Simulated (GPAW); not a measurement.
# How SiC (Moissanite 3C) absorbs and reflects light

Aim: the dielectric function of SiC (Moissanite 3C), and the optical constants that follow from it.

Calculated with GPAW 26.7.0; DFT, PBE, plane-wave PAW (GPAW data sets), scalar-relativistic, RPA, optical limit.

### Step 1. The starting structure

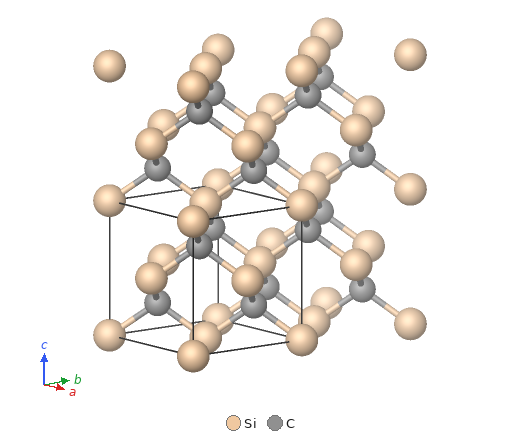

Start, viewed from a free direction; silicon light orange, carbon grey. 1×2×2 cells are drawn. This picture shows the conventional cell, with its axes. Bonds to atoms that aren't drawn are left out. Some periodic images of atoms are drawn too.

Structure file:

```cif
data_structure
_symmetry_space_group_name_H-M 'P 1'
_symmetry_Int_Tables_number 1
_cell_length_a 3.0187
_cell_length_b 3.0187
_cell_length_c 3.0187
_cell_angle_alpha 60.000
_cell_angle_beta 60.000
_cell_angle_gamma 60.000
_cell_volume 19.45
loop_
_atom_site_label
_atom_site_type_symbol
_atom_site_fract_x
_atom_site_fract_y
_atom_site_fract_z
_atom_site_occupancy
Si1 Si 0.00000 0.00000 0.00000 1
C2 C 0.75000 0.75000 0.75000 1
```

### Step 2. Ground state

First the ground state: is it a metal or has it a gap?

This step: DFT, PBE, plane-wave PAW (GPAW data sets), scalar-relativistic, ground state (GPAW 26.7.0).

The input, gs.py:

```python
from ase import Atoms
from ase.dft.bandgap import bandgap
from gpaw import GPAW, PW, FermiDirac

atoms = Atoms(['Si', 'C'],
              cell=[[0.000000000000, 2.134518130900, 2.134518130900],
                    [2.134518130900, 0.000000000000, 2.134518130900],
                    [2.134518130900, 2.134518130900, 0.000000000000]],
              scaled_positions=[[0.000000000000, 0.000000000000, 0.000000000000],
                                [0.750000000000, 0.750000000000, 0.750000000000]],
              pbc=[True, True, True])
atoms.calc = GPAW(mode=PW(500), xc='PBE', kpts={'size': (9, 9, 9), 'gamma': True},
                  occupations=FermiDirac(0.05), maxiter=150, txt='gs.txt')
print('energy (eV)', atoms.get_potential_energy())
print('Fermi level (eV)', atoms.calc.get_fermi_level())
print('valence electrons', atoms.calc.get_number_of_electrons())
print('gap (eV)', bandgap(atoms.calc, output=None)[0])
print('direct gap (eV)', bandgap(atoms.calc, direct=True, output=None)[0])
atoms.calc.write('gs.gpw')
```

The run is started by

```bash
$ OMP_NUM_THREADS=1 python gs.py
```

Numbers of over 12 decimals in the logs are rounded to 6 here.

Log:

```text
__  _  _
 | _ |_)|_||  |
 |__||  | ||/\| - 26.7.0

Versions:
  Python: 3.12.14
  ASE:    3.29.0
  Numpy:  2.5.5
  Scipy:  1.18.1
  Libxc:  7.0.0

Input parameters:
  mode=PW(ecut=500.0),
  kpts=MonkhorstPack(size=(9, 9, 9), gamma=True),
  maxiter=150,
  occupations=Occupations(name='fermi-dirac', width=0.05, fixmagmom=False),
  xc=XC(name='PBE')

Diagonalizing LCAO Hamiltonian
Converting LCAO to pw mode

                 C

       Si

Atoms  # Å, Bohr magnetons
|   | symbol |        x |        y |        z |    initial magnetic moments |
| 0 |     Si | 0.000000 | 0.000000 | 0.000000 | ( 0.0000,  0.0000,  0.0000) |
| 1 |      C | 3.201777 | 3.201777 | 3.201777 | ( 0.0000,  0.0000,  0.0000) |

Unit cell  # Å
| periodic |        x |        y |        z |  lengths |    angles |
|      yes | 0.000000 | 2.134518 | 2.134518 | 3.018664 | 60.000000 |
|      yes | 2.134518 | 0.000000 | 2.134518 | 3.018664 | 60.000000 |
|      yes | 2.134518 | 2.134518 | 0.000000 | 3.018664 | 60.000000 |

Number of symmetries: 24
Symmetry operations  # r_c * U_cc + t_c -> r_c
|    | kind |            matrix            |
|  0 |  E   |  1, 0, 0,  0, 1, 0,  0, 0, 1 |
|  1 |  σ   |  1, 0, 0,  0, 0, 1,  0, 1, 0 |
|  2 |  σ   |  1, 0,-1,  0, 1,-1,  0, 0,-1 |
|  3 |  C3  |  1, 0,-1,  0, 0,-1,  0, 1,-1 |
|  4 |  C3  |  1,-1, 0,  0,-1, 1,  0,-1, 0 |
|  5 |  σ   |  1,-1, 0,  0,-1, 0,  0,-1, 1 |
|  6 |  σ   |  0, 1, 0,  1, 0, 0,  0, 0, 1 |
|  7 |  C3  |  0, 1, 0,  0, 0, 1,  1, 0, 0 |
|  8 |  C2  |  0, 1,-1,  1, 0,-1,  0, 0,-1 |
|  9 |  S4  |  0, 1,-1,  0, 0,-1,  1, 0,-1 |
| 10 |  C3  |  0, 0, 1,  1, 0, 0,  0, 1, 0 |
| 11 |  σ   |  0, 0, 1,  0, 1, 0,  1, 0, 0 |
| 12 |  S4  |  0, 0,-1,  1, 0,-1,  0, 1,-1 |
| 13 |  C3  |  0, 0,-1,  0, 1,-1,  1, 0,-1 |
| 14 |  S4  |  0,-1, 1,  1,-1, 0,  0,-1, 0 |
| 15 |  C2  |  0,-1, 1,  0,-1, 0,  1,-1, 0 |
| 16 |  C3  |  0,-1, 0,  1,-1, 0,  0,-1, 1 |
| 17 |  S4  |  0,-1, 0,  0,-1, 1,  1,-1, 0 |
| 18 |  S4  | -1, 1, 0, -1, 0, 1, -1, 0, 0 |
| 19 |  C3  | -1, 1, 0, -1, 0, 0, -1, 0, 1 |
| 20 |  C3  | -1, 0, 1, -1, 1, 0, -1, 0, 0 |
| 21 |  S4  | -1, 0, 1, -1, 0, 0, -1, 1, 0 |
| 22 |  σ   | -1, 0, 0, -1, 1, 0, -1, 0, 1 |
| 23 |  C2  | -1, 0, 0, -1, 0, 1, -1, 1, 0 |

BZ-sampling:
  Number of BZ points: 729
  Number of IBZ points: 35

  Monkhorst-Pack size: [9, 9, 9]
  Monkhorst-Pack shift: [0, 0, 0]

K-points  # in reciprocal-cell coordinates
|     |                                coordinates |     weight |
|   0 | (  0.00000000,   0.00000000,   0.00000000) | 0.00137174 |
|   1 | (  0.11111111,   0.11111111,   0.00000000) | 0.00823045 |
|   2 | (  0.11111111,   0.11111111,   0.11111111) | 0.01097394 |
|   3 | (  0.22222222,   0.11111111,   0.11111111) | 0.01646091 |
|   4 | (  0.22222222,   0.22222222,   0.00000000) | 0.00823045 |
|   5 | (  0.22222222,   0.22222222,   0.11111111) | 0.03292181 |
|   6 | (  0.22222222,   0.22222222,   0.22222222) | 0.01097394 |
|   7 | (  0.33333333,   0.22222222,   0.11111111) | 0.03292181 |
|   8 | (  0.33333333,   0.22222222,   0.22222222) | 0.03292181 |
|   9 | (  0.33333333,   0.33333333,  -0.33333333) | 0.01646091 |
| ... |                                            |            |
|  34 | (  0.44444444,   0.44444444,   0.44444444) | 0.01097394 |

Plane wave coefficients: 531
Cutoff: 500.0 eV

Spin-components: 1 (collinear spins)
Bands:           8
Projectors:      10
Spin-degeneracy: 2
Datatype:        complex128

Parallelization:
  kpt:    1
  domain: 1
  band:   1

Density:
  Valence electrons: 8.0
  Components: 1
  Grid points: [16 16 16]
  Charge: 0.0  # |e|

Potential:
  Grid points: [16 16 16]

species:
  Si:
    name:    Silicon
    id:
    Z:       14.0
    valence: 4
    core:    10
    charge:  0.0  # [|e|]
    compensation charges:
      type: gauss
      rc: 0.33  # [Å]
      lmax: 2
    cutoffs:
      filter: 1.86  # [Å]
      core: 2.06  # [Å]
    projectors
    | kind |    occ | energy [eV] | rcut [Å] |
    |   3s |  2.000 |     -10.812 |    1.058 |
    |   3p |  2.000 |      -4.081 |    1.058 |
    |    s |        |      16.399 |    1.058 |
    |    p |        |      23.130 |    1.058 |
    |    d |        |       0.000 |    1.058 |

    Using partial waves for Si as LCAO basis

  C:
    name:    Carbon
    id:
    Z:       6.0
    valence: 4
    core:    2
    charge:  0.0  # [|e|]
    compensation charges:
      type: gauss
      rc: 0.20  # [Å]
      lmax: 2
    cutoffs:
      filter: 1.14  # [Å]
      core: 1.14  # [Å]
    projectors
    | kind |    occ | energy [eV] | rcut [Å] |
    |   2s |  2.000 |     -13.751 |    0.635 |
    |   2p |  2.000 |      -5.284 |    0.635 |
    |    s |        |      13.461 |    0.635 |
    |    p |        |      21.927 |    0.635 |
    |    d |        |       0.000 |    0.635 |

    Using partial waves for C as LCAO basis

Reference energy: -8913.972366  # eV

eigensolver:
  PPCG
  Converge bands: occupied
  niter=2

density mixing:
  MSR1-Mixer
  Pratt-step length: 0.05
  Maximum mixing coefficient: 0.75
  Old densities: 10
  SVD Regularization: 0.005
  Good broyden scale: 1.0
  Trust region scale: 1.0
  Backstep threshold: 4.0
  History deletion threshold: 6.0
  Fourier metric: weight=20.0, sigma=0.015

occupation numbers:
  Fermi-Dirac:
    width: 0.0500  # eV

poisson solver:
  ecut: 4000.0  # eV

xc functional:
  name: PBE with 2 nearest neighbor stencil

convergence criteria:
- Maximum [total energy] change in last 3 cyles: 0.0005 eV / valence electron
- Maximum integral of absolute [dens]ity change: 0.0001 electrons / valence electron
- Maximum integral of absolute [eigenst]ate change: 4e-08 eV^2 / valence electron
maximum number of iterations: 150

SCF iterations
|iter     |      energy | eigst |  dens |
|iter:   1||  -16.633150 | -0.15 |       |
|iter:   2||  -16.234787 | -2.21 | -0.56 |
|iter:   3||  -14.859701 | -0.84 | -0.60 |
|iter:   4||  -14.866249 | -2.73 | -1.32 |
|iter:   5||  -14.870103 | -3.41 | -1.70 |
|iter:   6||  -14.870193c| -5.43 | -2.65 |
|iter:   7||  -14.870198c| -6.63 | -3.29 |
|iter:   8||  -14.870198c| -8.30c| -4.15c|

Converged in 8 steps
SCF loop duration: 1.723 s (0.215 s/step)
Energy contributions relative to reference atoms: (reference = -8913.972366)

Energy contributions:
  Kinetic:          22.883763
  Coulomb:         -18.752414
  Zero:             -0.030928
  External:          0.000000
  Xc:              -18.970619
  Entropy:          -0.000000
  Spinorbit:         0.000000
  ----------------------------
  Free energy:     -14.870198
  Extrapolated:    -14.870198

dipole moment: (-7.816305, -7.816305, -7.816305)  # |e|*Ang

Fermi level: 9.687
Eigenvalues  # (at kpt = [0.000, 0.000, 0.000])
| band index |      eig [eV] | occ [0-2] |
|          0 |        -6.942 |     2.000 |
|          1 |         8.968 |     2.000 |
|          2 |         8.968 |     2.000 |
|          3 |         8.968 |     2.000 |
|          4 |        15.969 |     0.000 |
|          5 |        16.713 |     0.000 |
|          6 |        16.713 |     0.000 |
|          7 |        16.713 |     0.000 |

Gap: 1.446 eV
Transition (v -> c):
  (s=0, k=0, n=3, [0.00, 0.00, 0.00]) -> (s=0, k=30, n=4, [0.44, 0.44, 0.00])
Direct/indirect transitions are different
Direct gap: 4.689 eV
Transition at: (s=0, k=30, n=3, [0.44, 0.44, 0.00])

--- standard output ---
energy (eV) -14.870198
Fermi level (eV) 9.687301
valence electrons 8.0
gap (eV) 1.445920
direct gap (eV) 4.689273
```

Elapsed: 3.1 s, on 1 thread of Intel Xeon Platinum 8559C (Emerald Rapids), shared host; peak memory 0.13 GiB.

Read-outs, printed or worked out from the files:

* energy: -14.87 eV
* Fermi energy: 9.687 eV
* gap on the k-mesh: 1.446 eV
* direct gap on the mesh: 4.689 eV
* electrons: 8

There is a gap, 1.45 eV on this mesh (points off the mesh can give less), so no carriers' term is needed.

### Step 3. Bands for the response

The response needs many more empty bands than the density does.

This step: DFT, PBE, plane-wave PAW (GPAW data sets), scalar-relativistic, bands at fixed density (GPAW 26.7.0).

The input, nscf.py:

```python
from ase.dft.bandgap import bandgap
from gpaw import GPAW, FermiDirac

calc = GPAW('gs.gpw').fixed_density(kpts={'size': (14, 14, 14), 'gamma': True}, nbands=22, convergence={'bands': 16},
                                    occupations=FermiDirac(0.001), txt='nscf.txt')
print('gap (eV)', bandgap(calc, output=None)[0])
print('direct gap (eV)', bandgap(calc, direct=True, output=None)[0])
print('top band over the Fermi level (eV)', min(calc.get_eigenvalues(kpt=k)[15] for k in range(len(calc.get_ibz_k_points()))) - calc.get_fermi_level())
calc.write('full.gpw', mode='all')
```

The run is started by

```bash
$ OMP_NUM_THREADS=1 python nscf.py
```

Log:

```text
Diagonalizing LCAO Hamiltonian
Converting LCAO to pw mode
convergence criteria:
- Maximum integral of absolute [eigenst]ate change: 4e-08 eV^2 / valence electron
maximum number of iterations: 150

SCF iterations
|iter     |      energy | eigst |  dens |
|iter:   1||             | +2.91 |       |
|iter:   2||             | +1.11 |       |
|iter:   3||             | -1.30 |       |
|iter:   4||             | -3.03 |       |
|iter:   5||             | -5.06 |       |
|iter:   6||             | -6.67 |       |
|iter:   7||             | -7.72c|       |
SCF steps: 7
  __  _  _
 | _ |_)|_||  |
 |__||  | ||/\| - 26.7.0

Versions:
  Python: 3.12.14
  ASE:    3.29.0
  Numpy:  2.5.5
  Scipy:  1.18.1
  Libxc:  7.0.0

Input parameters:
  mode=PW(ecut=500.0),
  convergence={'bands': 16},
  gpts=array([16, 16, 16]),
  kpts=MonkhorstPack(size=(14, 14, 14), gamma=True),
  maxiter=150,
  nbands=22,
  occupations=Occupations(name='fermi-dirac', width=0.001, fixmagmom=False),
  parallel={},
  xc=XC(name='PBE')

--- standard output ---
gap (eV) 1.289773
direct gap (eV) 4.601294
top band over the Fermi level (eV) 26.860318
```

Elapsed: 10 s, on 1 thread; peak memory 0.15 GiB.

Numbers from this step:

* gap on the k-mesh: 1.290 eV
* direct gap on the mesh: 4.601 eV

### Step 4. Spectrum

The spectrum is a sum over vertical transitions between filled and empty bands at the fixed density, so many empty bands are needed.

This step: DFT, PBE, plane-wave PAW (GPAW data sets), scalar-relativistic, RPA, optical limit (GPAW 26.7.0).

The input, df.py:

```python
from gpaw.response.df import DielectricFunction

df = DielectricFunction('full.gpw', frequencies={'type': 'nonlinear', 'domega0': 0.03, 'omega2': 8},
                        ecut=50,
                        eta=0.15,
                        nbands=16,
                        txt='df.txt')
for direction in ['x']:
    df.get_dielectric_function(xc='RPA', direction=direction, filename=f'df_{direction}.csv')
```

The run is started by

```bash
$ OMP_NUM_THREADS=1 python df.py
```

Log:

```text
Using integrator: PointIntegrator
NonLinearFrequencyDescriptor(from 0.000 to 51.823 eV, 470 points)
Nonperiodic BCs:  [False False False]
Using integrator: PointIntegrator
NonLinearFrequencyDescriptor(from 0.000 to 51.823 eV, 470 points)
Nonperiodic BCs:  [False False False]

Calculating chi0 body with:
    Ground state adapter containing:
    Number of spins: 1
    Number of kpoints: 2744
    Number of irreducible kpoints: 104
    Number of completely occupied states: 4
    Number of partially occupied states: 4

    Linear response parametrization:
    q_c: [0.0, 0.0, 0.0]
    Number of frequency points: 470
    Planewave cutoff: 50.0
    Number of bands: 16
    Number of planewaves: 15
    Broadening (eta): 0.15

Integrating chi0 body.

Symmetries of q_c:
    Direct symmetries (Uq -> q): 24
    Indirect symmetries (TUq -> q): 24
In total 48 allowed symmetries.

104 groups of equivalent kpoints. 96.209913% reduction.

Integral kind: spectral function

Calculating chi0 optical extensions with:
    Ground state adapter containing:
    Number of spins: 1
    Number of kpoints: 2744
    Number of irreducible kpoints: 104
    Number of completely occupied states: 4
    Number of partially occupied states: 4

    Linear response parametrization:
    Number of frequency points: 470
    Planewave cutoff: 50.0
    Number of bands: 16
    Number of planewaves: 15
    Broadening (eta): 0.15
Integrating chi0 head and wings.

Symmetries of q_c:
    Direct symmetries (Uq -> q): 24
    Indirect symmetries (TUq -> q): 24
In total 48 allowed symmetries.

104 groups of equivalent kpoints. 96.209913% reduction.

Integral kind: spectral function wings
```

Wall time 2.8 s (1 thread); peak memory 0.2 GiB.

This step gave:

```
electronic dielectric constant ε∞, mean over x, y and z (by symmetry where fewer were run) : 6.562
main peak of Im epsilon, first axis                                                        : 7.237 eV
```

The Im ε, E ∥ x has structure finer than the step of the table below, so its rows give means over 1 eV, whole bins alone (the curve runs from 0 to 14.0 eV). Peaks (eV: height): 7.2: 19.9, 8.7: 14.2.

Values under the direct gap are tails of Lorentzian lines. Table of Im ε, E ∥ x by photon energy; means over each step:

```csv
photon energy (eV),"Im ε, E ∥ x"
1,0.0304
2,0.0702
3,0.141
4,0.388
5,2.59
6,7.41
7,15.1
8,9.77
9,10.9
10,6.84
11,5.47
12,2.84
13,2.72
```

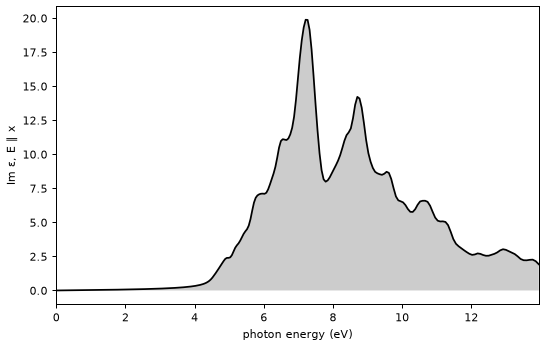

Im ε, E ∥ x against photon energy.

Re ε, E ∥ x against photon energy:

```csv
photon energy (eV),"Re ε, E ∥ x"
0,6.56
1,6.66
2,6.98
3,7.64
4,9.03
5,11.4
6,11.8
7,11.5
8,2.84
9,-3.60
10,-3.05
11,-3.64
12,-2.75
13,-2.10
```

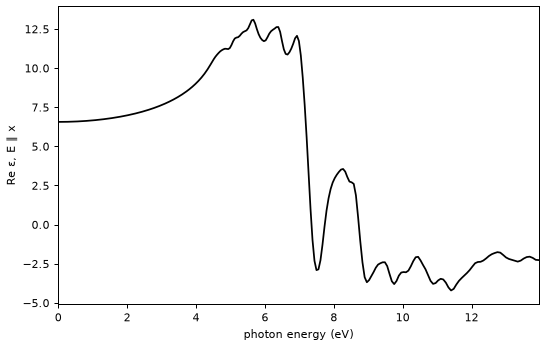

Re ε, E ∥ x, plotted against photon energy.

The refractive index n and extinction k by photon energy:

```csv
photon energy (eV),n,k
0,2.56,0
1,2.58,0.00582
2,2.64,0.0131
3,2.76,0.0248
4,3.01,0.0548
5,3.39,0.355
6,3.57,0.995
7,3.95,2.02
8,2.46,1.79
9,1.93,2.70
10,1.44,2.26
11,1.17,2.23
12,0.728,1.81
13,0.880,1.70
```

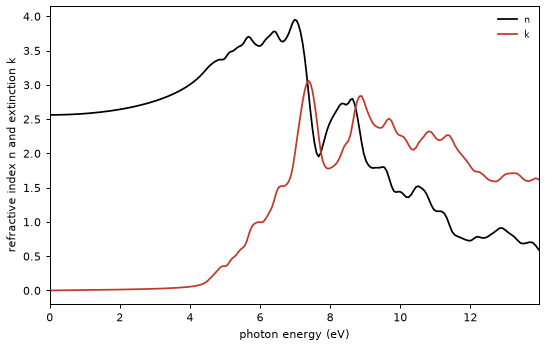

Refractive index n and extinction k against photon energy.

The reflectivity at normal incidence, E ∥ x has structure finer than the step of the table below, so its rows give means over 1 eV, whole bins alone (the curve runs from 0 to 14.0 eV). Peaks (eV: height): 7.4: 52.9, 8.9: 52.1, 11.5: 58.7.

Table of reflectivity at normal incidence, E ∥ x by photon energy; means over each step:

```csv
photon energy (eV),"reflectivity at normal incidence, E ∥ x (%)"
1,19.5
2,20.4
3,22.0
4,25.3
5,30.5
6,35.7
7,45.2
8,39.4
9,48.1
10,47.5
11,51.4
12,52.9
13,46.0
```

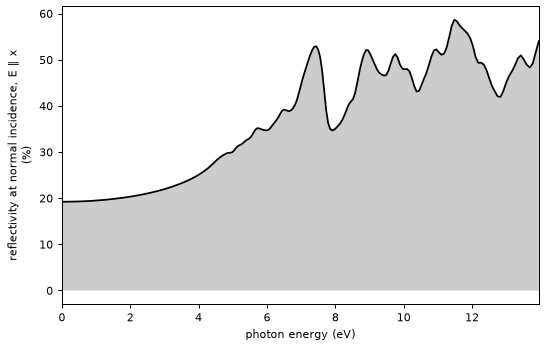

Reflectivity at normal incidence, E ∥ x, plotted against photon energy.

The loss function −Im 1/ε at q → 0, E ∥ x has structure finer than the step of the table below, so its rows give means over 0.5 eV, whole bins alone (the curve runs from 0 to 14.0 eV). Peaks (eV: height): 7.79: 0.124, 12.75: 0.256, 13.69: 0.243.

Values under the direct gap are tails of Lorentzian lines. Table of loss function −Im 1/ε at q → 0, E ∥ x by energy loss; means over each step:

```csv
energy loss (eV),"loss function −Im 1/ε at q → 0, E ∥ x"
0.5,3.4e-4
1.0,6.8e-4
1.5,0.00104
2.0,0.00142
2.5,0.00185
3.0,0.00235
3.5,0.00301
4.0,0.00411
4.5,0.00870
5.0,0.0182
5.5,0.0257
6.0,0.0366
6.5,0.0420
7.0,0.0433
7.5,0.0777
8.0,0.105
8.5,0.0784
9.0,0.0864
9.5,0.106
10.0,0.126
10.5,0.138
11.0,0.128
11.5,0.130
12.0,0.182
12.5,0.237
13.0,0.229
13.5,0.227
```

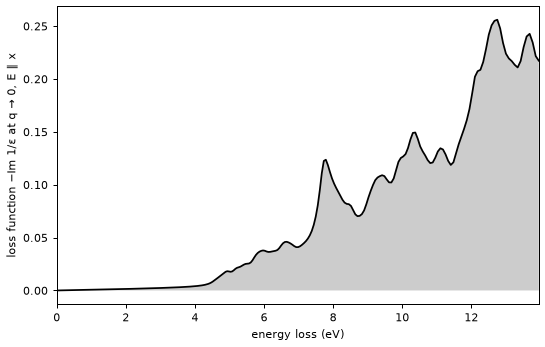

Loss function −Im 1/ε at q → 0, E ∥ x against energy loss.

From ε follow the optical constants at some laser and lamp lines:

```csv
wavelength (nm),n,k,R (%),1/α
1550,2.57,0.005,19.4,27 µm
1064,2.59,0.007,19.6,12 µm
800,2.61,0.010,19.9,6.7 µm
450,2.73,0.021,21.5,1.7 µm
405,2.77,0.026,22.1,1.3 µm
248,3.39,0.355,30.1,56 nm
193,3.78,1.359,38.7,11 nm
```

Below the direct gap, k and the depth come from the tails of the Lorentzian lines, not from transitions.

Rows near the edge hang on the gap, which this functional as a rule makes too small, and phonon-assisted absorption is left out.

### Step 5. What came out

| Item | Value |
| --- | --- |
| electronic dielectric constant ε∞, mean over x, y and z (by symmetry where fewer were run) (RPA) | 6.56 |
| main peak of Im epsilon, first axis | 7.24 eV |

What this shows: At this level (PBE, RPA) SiC has ε∞ = 6.56 and n = 2.57 at 1550 nm, and Im ε peaks at 7.2 eV. On the mesh the gap is 1.29 eV and the least direct gap 4.60 eV, so on this mesh the band edges lie at different points. Local fields change the static value along x from 6.95 to 6.56 (-6 %). Distinct maxima of Im ε, read by a parabola through the highest points, lie at 7.24 eV (20), 8.72 eV (14) and 10.63 eV (6.6). Excitons and phonon-assisted transitions are missing; PBE gaps are as a rule too small, which pulls the onset down and ε∞ up. The sum runs over mesh points, so small or evenly spaced maxima can still be ripples of the mesh. The atoms keep their fractional positions in the strained cell; they aren't relaxed.

[Machine, clock and banner lines and Python warnings are left out of the logs.]

[Logs are printed without paths, hosts, clocks, repeated set-up lines and the standing remarks that a program may print on its own settings, such as how far it seeks lower states.]

[Hosts, paths, dates, database ids (printed as entryN), source tags and the programs' standing remarks are cut or masked in the printed files.]
